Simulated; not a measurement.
# AlGeHO (triplet): inputs that go wrong at a displaced geometry (v2)

2 inputs are run for AlGeHO (triplet) as typed; the log has to tell whether the result can be used and what must change.

Computed with an electronic-structure code, Gaussian basis. Level: the settings change from run to run.

24 further runs of the same task are left out: 6 that didn't finish, 18 set aside as unsound or not needed. Runs told in other sessions of the task aren't counted.

## Step 1: What is computed

The geometry is a PBE0/def2-TZVP stationary point (not a proven minimum) with its atoms shifted at random (size 0.100 Å). No spin-orbit coupling is included. The filled d shell of Ge may be among the frozen orbitals whatever the setting's name suggests.

4 atoms, charge 0, spin multiplicity 3.

Atoms are counted from 1 here; the program's logs count them from 0.

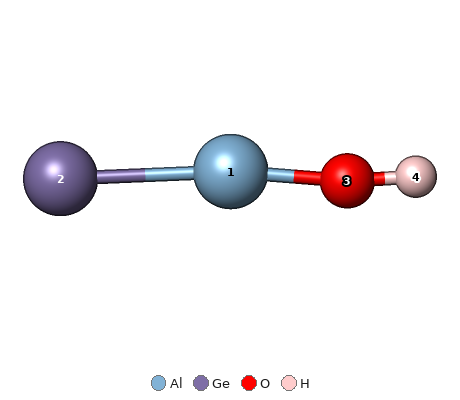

The structure; aluminium light blue, germanium purple, oxygen red, hydrogen pink; atoms are numbered from 1 in the order of the file.

## Step 2: Try 1

Contents of in.yaml:

```yaml
crystal:
  periodic: [false, false, false]
  atoms:
    - {symbol: Al, position_ang: [0.064568, 0.023749, -0.466959]}
    - {symbol: Ge, position_ang: [-0.100306, 0.032123, -2.874565]}
    - {symbol: O, position_ang: [-0.023685, -0.000301, 1.187855]}
    - {symbol: H, position_ang: [0.059423, -0.055571, 2.153669]}
basis:
  gaussian: {orbitals: cc-pVDZ}
magnetization: {spin_polarized: false, initial_magnetization: 2}
correlation: {method: mp2, frozen_orbitals: {Al: 0}}
```

Run with:

```bash
$ dft run in.yaml --threads 1 --pin off --events-out ev --progress --plain --max-ram 2393MiB
```

Standard output:

```text
Functional definition: HF
  name "HF"
  cite "Fock, Z. Phys. 61, 126 (1930) doi:10.1007/BF01340294"
  parent pbe
  exchange = exact_x
  correlation = 0
Error: "frozen_orbitals" has no count for Ge
```

Run time: 0.03 s. Hardware: 1 thread of Arm Neoverse V1, shared host.

Diagnosis: The run was refused. The frozen-orbital counts are incomplete or too large. Cure: leave frozen_orbitals out, or give each element a count that its core has.

## Step 3: Try 2

Contents of in.yaml:

```yaml
crystal:
  periodic: [false, false, false]
  atoms:
    - {symbol: Al, position_ang: [0.064568, 0.023749, -0.466959]}
    - {symbol: Ge, position_ang: [-0.100306, 0.032123, -2.874565]}
    - {symbol: O, position_ang: [-0.023685, -0.000301, 1.187855]}
    - {symbol: H, position_ang: [0.059423, -0.055571, 2.153669]}
basis:
  gaussian: {orbitals: cc-pVDZ}
magnetization: {spin_polarized: false, initial_magnetization: 2}
hamiltonian: {xc: hf}
scf: {lower_state_search: full}
multiplicity: 3
output: {forces: true, orbitals: {seedname: orbitals}}
```

Same command.

Standard output:

```text
Error: YAML parse error: error: line 13 column 1: unknown field `multiplicity`, expected one of crystal, accuracy, basis, kpoints, hamiltonian, magnetization, projection, total_charge, correlation, batch, efield, external_charges, scf, relax, neb, saddle, md, ramp, phonons, dielectric, real_time, elastic, magnetic_configurations, gw, evaluate, workflow, output, checkpoint, execution
  --> <input>:13:1
   |
11 | hamiltonian: {xc: hf}
12 | scf: {lower_state_search: full}
13 | multiplicity: 3
   | ^ unknown field `multiplicity`, expected one of crystal, accuracy, basis, kpoints, hamiltonian, magnetization, projection, total_charge, correlation, batch, efield, external_charges, scf, relax, neb, saddle, md, ramp, phonons, dielectric, real_time, elastic, magnetic_configurations, gw, evaluate, workflow, output, checkpoint, execution
14 | output: {forces: true, orbitals: {seedname: orbitals}}
   |
```

Wall time 0.03 s (1 thread of Arm Neoverse V1, shared host).

**Diagnosis.** The run was refused. The input holds a key that the program doesn't read here. Fix: remove it or spell it as the reference does.

## Step 4: How the runs ended

```tsv
try	level	ended	cause	time
1	MP2 on ROHF/cc-pVDZ	refused	the frozen-orbital counts are incomplete or too large	0.03 s
2	HF (ROHF)/cc-pVDZ	refused	the input holds a key that the program doesn't read here	0.03 s
```

2 refused.
